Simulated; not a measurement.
## Geometry relaxation of Ti (part 1 of 2)

System: Ti (slab, 4 atoms in the cell).
Method: DFT PBE, scalar-relativistic, plane waves, PAW, no spin polarisation.

The structure derives from an entry of the Crystallography Open Database. The input holds or restrains some coordinates. Forces given for the steps count only the free coordinates. Figures and captions count atoms from 1; the log counts them from 0 in places.

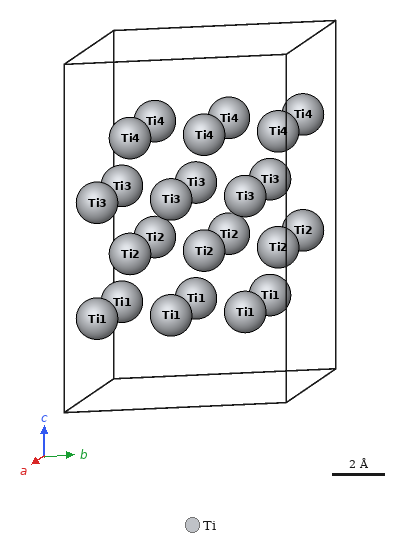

Figure 1. The structure as given in the input (spheres-only view of the 2 × 3 repeat of the cell, with the vacuum cut short, seen slightly off an axis; atoms are numbered from 1 in the order of the input). An atom can appear more than once, as a periodic image.

## Input
```yaml
crystal:
  lattice:
    - [2.9384580612, 0.0, 0.0]
    - [-1.4692290306, 2.544779329, 0.0]
    - [0.0, 0.0, 20.9759510218]
  atoms:
    - { symbol: Ti, position: [0.6666666667, 0.3333333333, 0.3337155008] }
    - { symbol: Ti, position: [0.3333333333, 0.6666666667, 0.4445718336] }
    - { symbol: Ti, position: [0.6666666667, 0.3333333333, 0.5554281664] }
    - { symbol: Ti, position: [0.3333333333, 0.6666666667, 0.6662844992] }
basis:
  ecutwfc: 420
kpoints:
  mp_grid: { grid: [12, 12, 1] }
hamiltonian:
  xc: pbe
scf:
  occupations: { method: gaussian, width: 0.1 }
output:
  forces: true
  eigenvalues: true
  write_density: true
  write_potential: true
  elf: true
  volumetric_format: npy
relax:
  adjacent_minimum: "off"
  f_tol: 0.03
  max_steps: 50
  constraints: [{ sites: [0, 1] }]
efield:
  axis: 3
  dipole_correction: true
  ramp_width: 0.04
```

Run on 8 threads of Arm Neoverse N1, 98 GiB of memory available, shared host.

Launched with:
```bash
dft run input.yaml --threads 8 --pin off --max-ram 22528MiB --backend cpu --events-out ev --progress --plain --runs-dir out
```

## The program's output
```
Engine: dft, aarch64-unknown-linux-gnu
Pseudopotentials: kind: paw
Pseudopotential: Ti, paw, valence charge 12, recommended cutoff 420 eV (normal), Ti.paw
Functional definition: PBE
  parameter kappa = 0.804
  parameter beta = 0.06672455060314922
  exchange = pbe_x(kappa = kappa, mu = beta*pi^2/3)
  correlation = pbe_c(beta = beta)
Crystal: 4 atoms, lattice volume = 156.852 Å³
Basis set: ecut = 420 eV, 3023 PW (Γ), exchange–correlation on 40×40×288 points (8 copies of the dense FFT grid, shifted against one another)
Bands: 29, of which v1, the nominal top of the filled ones, is band 24 counted from 1 (23 counted from 0)
Symmetry: 6 space group operations
k-points: 19 of 144 (time reversal used)
Non-local potential: Ti, projectors of the file, l = 0: 3, l = 1: 2, l = 2: 3, l = 3: 1
PAW form: soft (Blöchl's): semilocal exchange-correlation on the pseudo side does not see the compensation charge
PAW one-centre angular grid: Ti, 590 points (default); XC on 64 Gauss nodes
Initial density: superposition of atomic densities (neutral atoms: chi_scale 0, normalization atom), corrected by the library's trained network
Initial wavefunctions: pseudopotential atomic-orbital guess
Functional: x = pbe(κ = 0.804, μ = 0.2195149727645171), c = pbe(β = 0.06672455060314922)
SCF iter   1: F=—  HF=-9996.739853 eV  |F-HF|=—  |Δ(HF+E_count)|=         —  Δρ=7.67e-3  dr2=4.78e-1  ethr=1.77e-3  p=-0.000 e·Å  D=-9.55e-14 V/Å  ΔV_dip=0.00 eV  dr2_dipole=5.27e-7  V_vac-E_F(+/−)=4.12/4.12 eV  ⟨swp⟩=7.6  Hψ=2613  notcnv=0
efield: sawtooth ramp at fractional position 0.9800 (placed from the atoms, in the widest stretch of the axis that holds none; the zero of the levels goes with the place), width 0.0400; the density the first Hamiltonian is built on has a dipole p = -0.000 e·Å; the dipole correction subtracts the counter field D = -9.55e-14 V/Å, which shifts the + side's vacuum level by +0.00 eV against the − side's; the planar-averaged density in the ramp window peaks in size at 1.7e-4 e/Å³
preconditioner: auto → LDOS  [metal: Δε(μ)=0.008 eV  Ē_g=2.094 eV  σ=0.100 eV  W_gap=0.04  n_scr=14 (ndim 8)  ℏωp=11.9 eV  f_vac=0.473  D(μ)=9.14/eV (n_scr^D=110)  β→1.0]
SCF iter   2: F=—  HF=-9996.729268 eV  |F-HF|=—  |Δ(HF+E_count)|=   1.06e-2  Δρ=2.54e-3  dr2=1.37e-2  ethr=9.95e-4  p=-0.000 e·Å  D=-1.64e-6 V/Å  ΔV_dip=0.00 eV  dr2_dipole=1.04e-6  V_vac-E_F(+/−)=4.40/4.40 eV  ⟨swp⟩=2.0  Hψ=779  notcnv=0
SCF iter   3: F=—  HF=-9996.729864 eV  |F-HF|=—  |Δ(HF+E_count)|=   5.97e-4  Δρ=1.14e-3  dr2=5.66e-3  ethr=2.85e-5  p=-0.000 e·Å  D=-9.90e-6 V/Å  ΔV_dip=0.00 eV  dr2_dipole=3.18e-8  V_vac-E_F(+/−)=4.41/4.41 eV  ⟨swp⟩=3.3  Hψ=1100  notcnv=0
SCF iter   4: F=—  HF=-9996.729679 eV  |F-HF|=—  |Δ(HF+E_count)|=   1.86e-4  Δρ=3.34e-4  dr2=3.31e-4  ethr=1.18e-5  p=-0.000 e·Å  D=-7.26e-6 V/Å  ΔV_dip=0.00 eV  dr2_dipole=6.00e-9  V_vac-E_F(+/−)=4.44/4.44 eV  ⟨swp⟩=1.5  Hψ=562  notcnv=0
SCF iter   5: F=—  HF=-9996.729753 eV  |F-HF|=—  |Δ(HF+E_count)|=   7.43e-5  Δρ=1.62e-4  dr2=4.24e-5  ethr=6.90e-7  p=-0.000 e·Å  D=-3.38e-6 V/Å  ΔV_dip=0.00 eV  dr2_dipole=1.61e-10  V_vac-E_F(+/−)=4.46/4.46 eV  ⟨swp⟩=2.3  Hψ=685  notcnv=0
SCF iter   6: F=-9996.729756 eV  HF=-9996.729770 eV  |F-HF|=1.38e-5  |Δ(HF+E_count)|=   1.68e-5  Δρ=7.09e-5  dr2=2.02e-5  ethr=4.69e-8  p=-0.000 e·Å  D=-2.10e-6 V/Å  ΔV_dip=0.00 eV  dr2_dipole=5.24e-10  V_vac-E_F(+/−)=4.47/4.47 eV  ⟨swp⟩=17.3  Hψ=5649  notcnv=0
SCF 1 converged in 6 iterations: F = -9996.729756 eV  dr2 = 2.02e-5
  greatest PAW one-centre occupation: 0.999 electrons in one spin orbital (limit 2), on the Ti atom at site 1 (counted from 0), in its partial waves of l = 0
relax step   1: F+E_penalty+E_count = -9996.72975583 eV  Δ(F+E_penalty+E_count) = +0.000e0 eV  max|allowed force component| = 7.016e-1 eV/Å  Δτ_max = 0.0000 Å  (6 SCF iters, dr2 threshold 2.25e-5 eV, accepted)
Initial density: handed on by an earlier stage of this run
Initial wavefunctions: those handed on with the density
SCF iter   1: F=—  HF=-9996.932471 eV  |F-HF|=—  |Δ(HF+E_count)|=         —  Δρ=1.68e-2  dr2=4.82e0  ethr=3.10e-3  p=0.000 e·Å  D=1.03e-6 V/Å  ΔV_dip=-0.00 eV  dr2_dipole=1.31e0  V_vac-E_F(+/−)=4.50/4.50 eV  ⟨swp⟩=5.5  Hψ=1626  notcnv=0  defer=1
efield: sawtooth ramp at fractional position 0.9800 (handed on by an earlier solve), width 0.0400; the density the first Hamiltonian is built on has a dipole p = 0.000 e·Å; the dipole correction subtracts the counter field D = 1.03e-6 V/Å, which shifts the + side's vacuum level by -0.00 eV against the − side's; the planar-averaged density in the ramp window peaks in size at 8.9e-6 e/Å³
preconditioner: auto → LDOS  [metal: Δε(μ)=0.039 eV  Ē_g=2.159 eV  σ=0.100 eV  W_gap=0.21  n_scr=14 (ndim 8)  ℏωp=11.9 eV  f_vac=0.480  D(μ)=7.36/eV (n_scr^D=84)  β→1.0]
SCF iter   2: F=—  HF=-9996.816434 eV  |F-HF|=—  |Δ(HF+E_count)|=   1.16e-1  Δρ=9.25e-3  dr2=8.87e-1  ethr=3.10e-3  p=0.011 e·Å  D=1.29e-2 V/Å  ΔV_dip=-0.27 eV  dr2_dipole=1.09e-1  V_vac-E_F(+/−)=4.20/4.47 eV  ⟨swp⟩=2.1  Hψ=947  notcnv=0
SCF iter   3: F=—  HF=-9996.770416 eV  |F-HF|=—  |Δ(HF+E_count)|=   4.60e-2  Δρ=2.35e-3  dr2=5.16e-2  ethr=1.85e-3  p=0.007 e·Å  D=7.52e-3 V/Å  ΔV_dip=-0.16 eV  dr2_dipole=1.12e-2  V_vac-E_F(+/−)=4.35/4.51 eV  ⟨swp⟩=2.4  Hψ=809  notcnv=0
SCF iter   4: F=—  HF=-9996.767156 eV  |F-HF|=—  |Δ(HF+E_count)|=   3.26e-3  Δρ=8.68e-4  dr2=7.66e-3  ethr=1.08e-4  p=0.007 e·Å  D=7.88e-3 V/Å  ΔV_dip=-0.17 eV  dr2_dipole=3.51e-3  V_vac-E_F(+/−)=4.34/4.51 eV  ⟨swp⟩=2.1  Hψ=743  notcnv=0
SCF iter   5: F=—  HF=-9996.767424 eV  |F-HF|=—  |Δ(HF+E_count)|=   2.68e-4  Δρ=2.21e-4  dr2=2.47e-4  ethr=1.60e-5  p=0.007 e·Å  D=7.88e-3 V/Å  ΔV_dip=-0.17 eV  dr2_dipole=6.46e-5  V_vac-E_F(+/−)=4.35/4.51 eV  ⟨swp⟩=1.5  Hψ=571  notcnv=0
SCF iter   6: F=-9996.767465 eV  HF=-9996.767459 eV  |F-HF|=5.37e-6  |Δ(HF+E_count)|=   3.52e-5  Δρ=9.36e-5  dr2=1.76e-5  ethr=6.41e-8  p=0.007 e·Å  D=7.80e-3 V/Å  ΔV_dip=-0.16 eV  dr2_dipole=1.82e-6  V_vac-E_F(+/−)=4.35/4.51 eV  ⟨swp⟩=15.2  Hψ=5237  notcnv=0
SCF 2 converged in 6 iterations: F = -9996.767465 eV  dr2 = 1.76e-5
  Residual-converged pass: ⟨swp⟩=1.0  Hψ=627  notcnv=0  max |occ|·‖R‖ = 7.0e-9 eV (tolerance 1.0e-8 eV)  dr2=1.76e-5  dr2_onsite=2.93e-7  max |Δocc| = 6.5e-11
relax step   2: F+E_penalty+E_count = -9996.76746459 eV  Δ(F+E_penalty+E_count) = -3.771e-2 eV  max|allowed force component| = 4.825e-1 eV/Å  Δτ_max = 0.1327 Å  (6 SCF iters, dr2 threshold 3.08e-5 eV, accepted)
iter 1 solved again at ethr=1.10e-3 eV; its pass at ethr=3.10e-3 eV (dr2=5.29e-1 eV) is discarded
SCF iter   1: F=—  HF=-9996.804950 eV  |F-HF|=—  |Δ(HF+E_count)|=         —  Δρ=5.86e-3  dr2=4.05e-1  ethr=1.10e-3  p=0.007 e·Å  D=7.80e-3 V/Å  ΔV_dip=-0.16 eV  dr2_dipole=3.29e-2  V_vac-E_F(+/−)=4.34/4.50 eV  ⟨swp⟩=1.2  Hψ=1876  notcnv=0  defer=1
efield: sawtooth ramp at fractional position 0.9800 (handed on by an earlier solve), width 0.0400; the density the first Hamiltonian is built on has a dipole p = 0.007 e·Å; the dipole correction subtracts the counter field D = 7.80e-3 V/Å, which shifts the + side's vacuum level by -0.16 eV against the − side's; the planar-averaged density in the ramp window peaks in size at 8.0e-6 e/Å³
preconditioner: auto → LDOS  [metal: Δε(μ)=0.009 eV  Ē_g=2.120 eV  σ=0.100 eV  W_gap=0.05  n_scr=14 (ndim 8)  ℏωp=11.9 eV  f_vac=0.475  D(μ)=9.20/eV (n_scr^D=110)  β→1.0]
SCF iter   2: F=—  HF=-9996.786721 eV  |F-HF|=—  |Δ(HF+E_count)|=   1.82e-2  Δρ=2.84e-3  dr2=4.05e-2  ethr=8.44e-4  p=0.003 e·Å  D=3.34e-3 V/Å  ΔV_dip=-0.07 eV  dr2_dipole=8.37e-5  V_vac-E_F(+/−)=4.45/4.52 eV  ⟨swp⟩=2.7  Hψ=769  notcnv=0  defer=1
SCF iter   3: F=—  HF=-9996.786003 eV  |F-HF|=—  |Δ(HF+E_count)|=   7.18e-4  Δρ=1.02e-3  dr2=7.95e-3  ethr=8.44e-5  p=0.004 e·Å  D=4.72e-3 V/Å  ΔV_dip=-0.10 eV  dr2_dipole=1.43e-4  V_vac-E_F(+/−)=4.41/4.51 eV  ⟨swp⟩=2.4  Hψ=815  notcnv=0
SCF iter   4: F=—  HF=-9996.785465 eV  |F-HF|=—  |Δ(HF+E_count)|=   5.37e-4  Δρ=3.00e-4  dr2=3.53e-4  ethr=1.66e-5  p=0.004 e·Å  D=4.16e-3 V/Å  ΔV_dip=-0.09 eV  dr2_dipole=3.36e-6  V_vac-E_F(+/−)=4.42/4.51 eV  ⟨swp⟩=2.0  Hψ=681  notcnv=0
SCF iter   5: F=—  HF=-9996.785471 eV  |F-HF|=—  |Δ(HF+E_count)|=   6.13e-6  Δρ=1.11e-4  dr2=2.87e-5  ethr=7.36e-7  p=0.003 e·Å  D=3.86e-3 V/Å  ΔV_dip=-0.08 eV  dr2_dipole=6.19e-6  V_vac-E_F(+/−)=4.43/4.51 eV  ⟨swp⟩=2.0  Hψ=721  notcnv=0
SCF iter   6: F=-9996.785484 eV  HF=-9996.785486 eV  |F-HF|=1.62e-6  |Δ(HF+E_count)|=   1.45e-5  Δρ=4.72e-5  dr2=5.04e-6  ethr=3.03e-8  p=0.003 e·Å  D=3.76e-3 V/Å  ΔV_dip=-0.08 eV  dr2_dipole=4.28e-10  V_vac-E_F(+/−)=4.43/4.51 eV  ⟨swp⟩=16.6  Hψ=5540  notcnv=0
SCF 3 converged in 6 iterations: F = -9996.785484 eV  dr2 = 5.04e-6
  greatest PAW one-centre occupation: 0.999 electrons in one spin orbital (limit 2), on the Ti atom at site 2 (counted from 0), in its partial waves of l = 0
relax step   3: F+E_penalty+E_count = -9996.78548426 eV  Δ(F+E_penalty+E_count) = -1.802e-2 eV  max|allowed force component| = 6.140e-3 eV/Å  Δτ_max = 0.0613 Å  (6 SCF iters, dr2 threshold 1.46e-5 eV, accepted)
iter 1 solved again at ethr=1.06e-8 eV; its pass at ethr=3.10e-3 eV (dr2=5.11e-6 eV) is discarded
SCF iter   1: F=—  HF=-9996.785498 eV  |F-HF|=—  |Δ(HF+E_count)|=         —  Δρ=4.73e-5  dr2=5.11e-6  ethr=1.06e-8  p=0.003 e·Å  D=3.76e-3 V/Å  ΔV_dip=-0.08 eV  dr2_dipole=3.04e-9  V_vac-E_F(+/−)=4.43/4.51 eV  ⟨swp⟩=1.0  Hψ=1558  notcnv=0
efield: sawtooth ramp at fractional position 0.9800 (handed on by an earlier solve), width 0.0400; the density the first Hamiltonian is built on has a dipole p = 0.003 e·Å; the dipole correction subtracts the counter field D = 3.76e-3 V/Å, which shifts the + side's vacuum level by -0.08 eV against the − side's; the planar-averaged density in the ramp window peaks in size at 8.1e-6 e/Å³
preconditioner: auto → LDOS  [metal: Δε(μ)=0.003 eV  Ē_g=2.124 eV  σ=0.100 eV  W_gap=0.01  n_scr=14 (ndim 8)  ℏωp=11.9 eV  f_vac=0.475  D(μ)=9.04/eV (n_scr^D=98)  β→1.0]
SCF iter   2: F=—  HF=-9996.785487 eV  |F-HF|=—  |Δ(HF+E_count)|=   1.06e-5  Δρ=3.23e-5  dr2=2.86e-6  ethr=1.06e-8  p=0.003 e·Å  D=3.73e-3 V/Å  ΔV_dip=-0.08 eV  dr2_dipole=1.40e-7  V_vac-E_F(+/−)=4.43/4.51 eV  ⟨swp⟩=2.2  Hψ=885  notcnv=0
SCF iter   3: F=—  HF=-9996.785488 eV  |F-HF|=—  |Δ(HF+E_count)|=   2.58e-7  Δρ=1.25e-5  dr2=2.59e-7  ethr=5.96e-9  p=0.003 e·Å  D=3.75e-3 V/Å  ΔV_dip=-0.08 eV  dr2_dipole=6.06e-10  V_vac-E_F(+/−)=4.43/4.50 eV  ⟨swp⟩=2.5  Hψ=858  notcnv=0
SCF iter   4: F=-9996.785488 eV  HF=-9996.785488 eV  |F-HF|=4.79e-8  |Δ(HF+E_count)|=   2.17e-7  Δρ=5.49e-6  dr2=7.70e-8  ethr=2.08e-10  p=0.003 e·Å  D=3.75e-3 V/Å  ΔV_dip=-0.08 eV  dr2_dipole=9.31e-10  V_vac-E_F(+/−)=4.43/4.50 eV  ⟨swp⟩=11.6  Hψ=3915  notcnv=0
SCF 4 converged in 4 iterations: F = -9996.785488 eV  dr2 = 7.70e-8
relax step   4: F+E_penalty+E_count = -9996.78548780 eV  Δ(F+E_penalty+E_count) = -3.538e-6 eV  max|allowed force component| = 5.299e-3 eV/Å  Δτ_max = 0.0000 Å  (4 SCF iters, accepted)
```

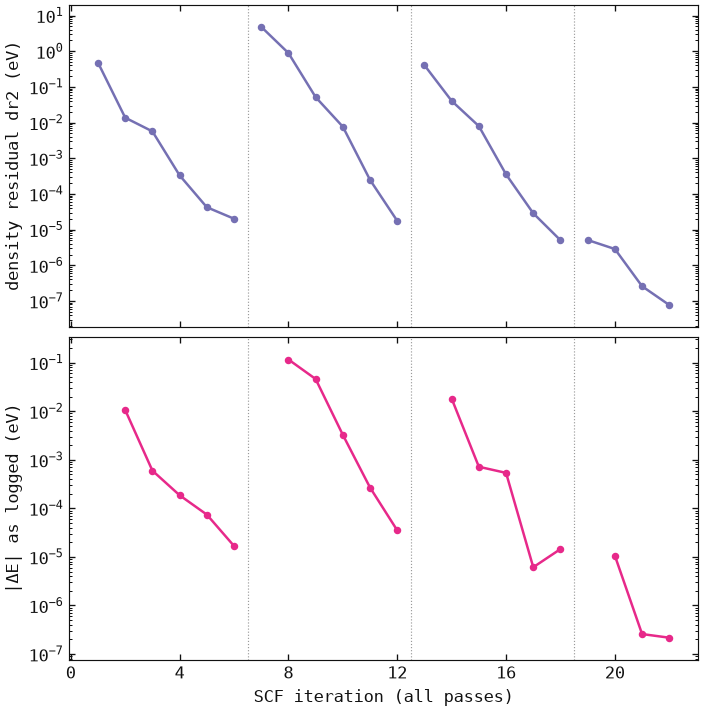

Figure 2. Convergence of the self-consistent field: density residual dr2 and size of the energy change against the SCF iteration. The dotted lines part the SCF passes of the relaxation: geometry steps, rejected trials and re-solves on a re-selected basis. The passes take 6, 6, 6 and 4 iterations.

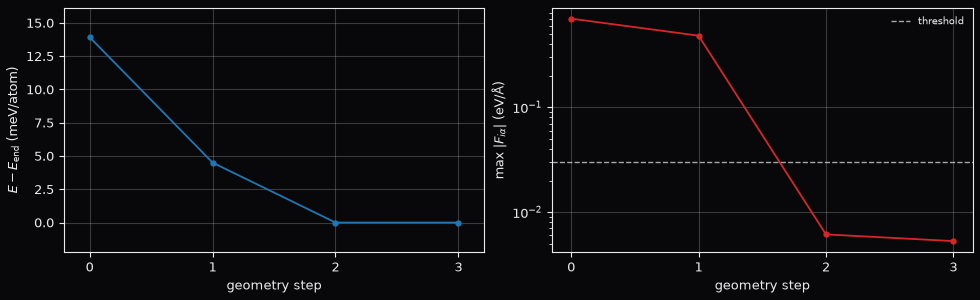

Figure 3. Progress of the restrained relaxation, step by step (the first geometry is step 0 here and step 1 in the log).
